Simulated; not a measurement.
**AlGaN2: single-point calculation**

AlGaN2 (P3m1, 4 atoms in the cell), computed with DFT, PBEsol, plane waves, PAW, no spin polarisation.

The structure derives from a Materials Project entry. Figures and captions count atoms from 1; the log counts them from 0 in places.

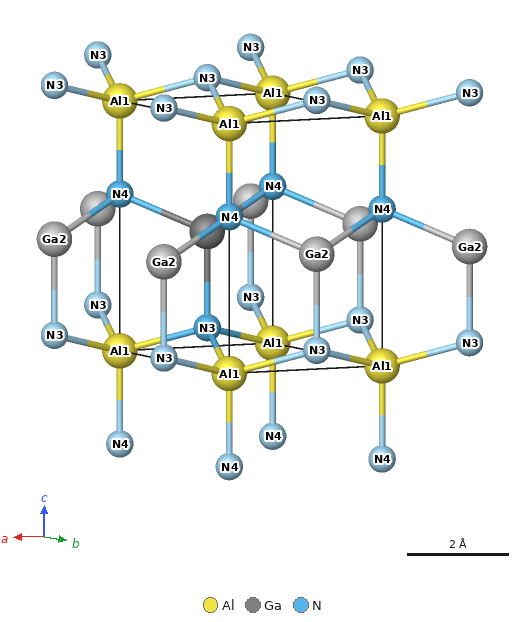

Figure 1. The input geometry (ball-and-stick view of the cell of the calculation, seen at an oblique angle; neighbours outside the cell are drawn fainter; atoms are numbered from 1 in the order of the input). An atom can appear more than once, as a periodic image. Near neighbours in the periodic cell (some may lie outside the picture): Al has 4 N at 1.90 to 1.91 Å; Ga has 4 N at 1.93 to 1.96 Å; N has 3 Al at 1.91 Å and 1 Ga at 1.96 Å; N has 1 Al at 1.90 Å and 3 Ga at 1.93 Å.

Summary

| quantity | value |
| --- | --- |
| outcome | converged |
| space group (tolerance 0.01 Å) | P3m1 (156) |
| electrons treated | 26 |
| free energy | −5028.7748 eV |
| Fermi energy | 9.823 eV |
| gap on the k-point mesh | 2.82 eV |
| pressure | 0.00 GPa |
| largest force (length of the vector) | 0.002 eV/Å |
| hardware | 2 threads of Arm Neoverse V2, 24 GiB of memory available, shared host |
| wall time | 2.8 s (CPU time 5.5 s) |
| peak memory | 0.39 GiB |

Remarks

Settings chosen away from the usual ones: scf.occupations.width set to 0.005 (from 0.02); basis.ecutrho_ratio set to 6.

Input file
```yaml
crystal:
  lattice:
    - [3.1466768006, 0.0, 0.0]
    - [-1.5733384003, 2.7251020468, 0.0]
    - [0.0, 0.0, 5.096367925]
  atoms:
    - { symbol: Al, position: [0.0, 0.0, 0.9995281506] }
    - { symbol: Ga, position: [0.6666666667, 0.3333333333, 0.4972028669] }
    - { symbol: "N", position: [0.6666666667, 0.3333333333, 0.1125606555] }
    - { symbol: "N", position: [0.0, 0.0, 0.627108337] }
basis:
  ecutwfc: 420
  ecutrho_ratio: 6
kpoints:
  mp_grid: { grid: [12, 12, 6] }
hamiltonian:
  xc: pbesol
scf:
  occupations: { method: gaussian, width: 0.005 }
output:
  forces: true
  eigenvalues: true
  stress: true
```

Launched with:
```bash
dft run input.yaml --threads 2 --pin off --max-ram 5120MiB --backend cpu --events-out ev --progress --plain --runs-dir out
```

Log
```
Engine: dft, aarch64-unknown-linux-gnu
Pseudopotentials: kind: paw
Pseudopotential: Al, paw, valence charge 3, recommended cutoff 420 eV (normal), Al.paw
Pseudopotential: Ga, paw, valence charge 13, recommended cutoff 420 eV (normal), Ga.paw
Pseudopotential: N, paw, valence charge 5, recommended cutoff 420 eV (normal), N.paw
Functional definition: PBEsol
  exchange = pbesol_x
  correlation = pbesol_c
Crystal: 4 atoms, lattice volume = 43.701 Å³
Basis set: ecut = 420 eV, 845 PW (Γ), exchange–correlation on 54×54×90 points (8 copies of the dense FFT grid, shifted against one another)
Bands: 17, of which v1, the nominal top of the filled ones, is band 13 counted from 1 (12 counted from 0)
Symmetry: 6 space group operations
Space group: P3m1 (ITA 156), of the structure as read, at distance tolerance 3.5e-5 Å
k-points: 100 of 864 (time reversal used)
Non-local potential: Al, projectors of the file, l = 0: 2, l = 1: 2, l = 2: 1
Non-local potential: Ga, projectors of the file, l = 0: 2, l = 1: 2, l = 2: 3, l = 3: 1
Non-local potential: N, projectors of the file, l = 0: 2, l = 1: 2, l = 2: 1
PAW form: soft (Blöchl's): semilocal exchange-correlation on the pseudo side does not see the compensation charge
PAW frozen core: Al, regenerated for the run's functional, and the local potential with it (the file was generated under x = pbe(κ = 0.804, μ = 0.2195149727645171), c = pbe(β = 0.06672455060314922))
PAW frozen core: Ga, regenerated for the run's functional, and the local potential with it (the file was generated under x = pbe(κ = 0.804, μ = 0.2195149727645171), c = pbe(β = 0.06672455060314922))
PAW frozen core: N, regenerated for the run's functional, and the local potential with it (the file was generated under x = pbe(κ = 0.804, μ = 0.2195149727645171), c = pbe(β = 0.06672455060314922))
PAW one-centre angular grid: Al, 110 points (default); XC on 64 Gauss nodes
PAW one-centre angular grid: Ga, 590 points (default); XC on 64 Gauss nodes
PAW one-centre angular grid: N, 110 points (default); XC on 64 Gauss nodes
Initial density: superposition of atomic densities (neutral atoms: chi_scale 0, normalization atom), corrected by the library's trained network
Initial wavefunctions: pseudopotential atomic-orbital guess
Functional: x = pbesol(κ = 0.804, μ = 0.12345679012345678), c = pbesol(β = 0.046)
SCF iter   1: F=—  HF=-5028.793177 eV  |F-HF|=—  |Δ(HF+E_count)|=         —  Δρ=1.17e-2  dr2=6.32e-2  ethr=1.77e-3  ⟨swp⟩=6.1  Hψ=8849  notcnv=0
preconditioner: auto → none  [insulator: Δε(μ)=2.750 eV  Ē_g=15.519 eV  σ=0.005 eV  W_gap=1.00  n_scr=10 (ndim 8)  ℏωp=28.6 eV  f_vac=0.000  D(μ)=0.00/eV (n_scr^D=0)  ε∞_Penn≈4.4]
SCF iter   2: F=—  HF=-5028.775503 eV  |F-HF|=—  |Δ(HF+E_count)|=   1.77e-2  Δρ=1.94e-3  dr2=2.15e-3  ethr=2.43e-4  ⟨swp⟩=2.6  Hψ=3494  notcnv=0
SCF iter   3: F=—  HF=-5028.774886 eV  |F-HF|=—  |Δ(HF+E_count)|=   6.17e-4  Δρ=6.63e-4  dr2=1.09e-4  ethr=8.27e-6  ⟨swp⟩=2.0  Hψ=2682  notcnv=0
SCF iter   4: F=—  HF=-5028.774873 eV  |F-HF|=—  |Δ(HF+E_count)|=   1.29e-5  Δρ=1.49e-4  dr2=6.44e-6  ethr=4.21e-7  ⟨swp⟩=2.0  Hψ=3353  notcnv=0
SCF iter   5: F=—  HF=-5028.774839 eV  |F-HF|=—  |Δ(HF+E_count)|=   3.37e-5  Δρ=5.13e-5  dr2=5.55e-7  ethr=2.48e-8  ⟨swp⟩=2.0  Hψ=3025  notcnv=0
SCF iter   6: F=-5028.774839 eV  HF=-5028.774839 eV  |F-HF|=3.12e-8  |Δ(HF+E_count)|=   1.11e-8  Δρ=8.47e-6  dr2=4.35e-8  ethr=3.85e-10  ⟨swp⟩=5.1  Hψ=7958  notcnv=0
SCF 1 converged in 6 iterations: F = -5028.774839 eV  dr2 = 4.35e-8
  greatest PAW one-centre occupation: 0.995 electrons in one spin orbital (limit 2), on the Ga atom at site 1 (counted from 0), in its partial waves of l = 2
```

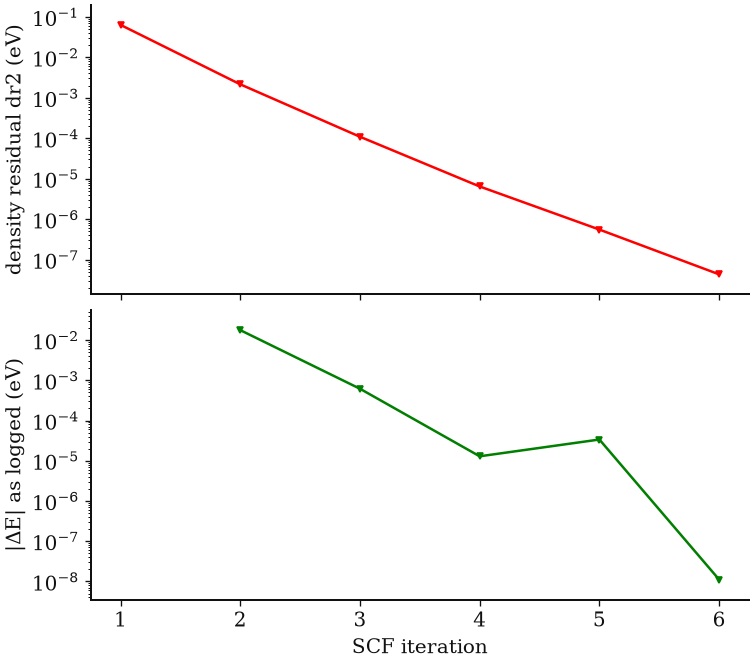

Figure 2. Convergence of the self-consistent field: density residual dr2 and size of the energy change against the SCF iteration. The residual falls at every step.

```
SCF converged after 6 iterations
Free energy (F): -5028.774839 eV
Harris-Foulkes:  -5028.774839 eV  (|F-HF|=3.12e-8)
Internal energy: -5028.774839 eV  (E = F + TS)
E sigma→0 (E₀):  -5028.774839 eV
Fermi energy:    9.822856 eV
--- Per-component energies (eV) ---
  E_band       = -0.968507
  E_kinetic    = 405.367498
  E_local      = -2560.475064  (includes V_loc(G=0)·N_el)
  E_nonlocal   = 531.181418
  E_hartree    = 1162.370341
  E_xc         = -228.382394
  E_vxc        = -241.342826  (∫ρ·V_xc dr)
  E_paw        = -2653.721542  (= ΣΔE_a)
  E_vpaw       = -460.437805  (= ΣTr[D̂ρ^β])
  E_aug_tail   = 0.000016  (compensation charges beyond the density's cutoff)
  E_ewald      = -1686.053426
  E_core_change = 0.938314  (= ΣΔE_core)
  E_smearing   = -0.000000  (= −TS)
  E_closure    = 0.000000  (closes the sum)
  Σ components = -5028.774839   (vs F -5028.774839, Δ=0.00e0)
--- Forces (eV/Å), atoms counted from 1 ---
  atom   1  Al     0.00000000    -0.00000000     0.00189344
  atom   2  Ga    -0.00000000     0.00000000     0.00204092
  atom   3  N      0.00000000    -0.00000000    -0.00238619
  atom   4  N      0.00000000    -0.00000000    -0.00168097
  max |Σ_I F_I| component: 1.33e-4 eV/Å
--- Stress (GPa, compression-positive) ---
       -0.001133      -0.000000       0.000000
       -0.000000      -0.001133       0.000000
        0.000000       0.000000       0.013095
  P = ⅓ Tr σ = 0.0036 GPa (0.036 kbar)
--- Band table (eV; the first three rows and the last of 100) ---
  k-point 0: bands = ["-7.2322", "-5.9477", "-4.7641", "-4.7641", "-4.4894", "-4.4894", "-3.6832", "1.7650", "7.3053", "7.3053", "8.3057", "8.4147", "8.4147", "11.2310", "13.8647", "18.0367", "18.8599"]
  k-point 1: bands = ["-7.1450", "-5.9873", "-4.7642", "-4.7642", "-4.4898", "-4.4898", "-3.8844", "2.1918", "7.3474", "7.3474", "7.6380", "8.3692", "8.3692", "11.7869", "13.9284", "17.8622", "18.8341"]
  k-point 2: bands = ["-6.9181", "-6.1172", "-4.7642", "-4.7642", "-4.4904", "-4.4904", "-4.2484", "3.2362", "6.3387", "7.4453", "7.4453", "8.2647", "8.2647", "12.7305", "14.0234", "17.5028", "18.4033"]
  k-point 99: bands = ["-6.1151", "-5.2499", "-4.6664", "-4.5690", "-4.5146", "-3.8443", "-2.7924", "2.2724", "3.4178", "4.1693", "4.4323", "7.1217", "7.3040", "14.9311", "15.2456", "15.5755", "15.9674"]
```

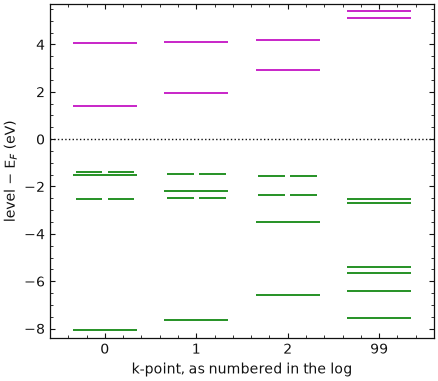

Figure 3. Kohn–Sham levels near the Fermi level (dotted) at the few k-points that the log prints; levels within 0.02 eV of each other stand side by side. Among these points the highest filled and lowest empty levels are 2.82 eV apart, which is the gap on the mesh.
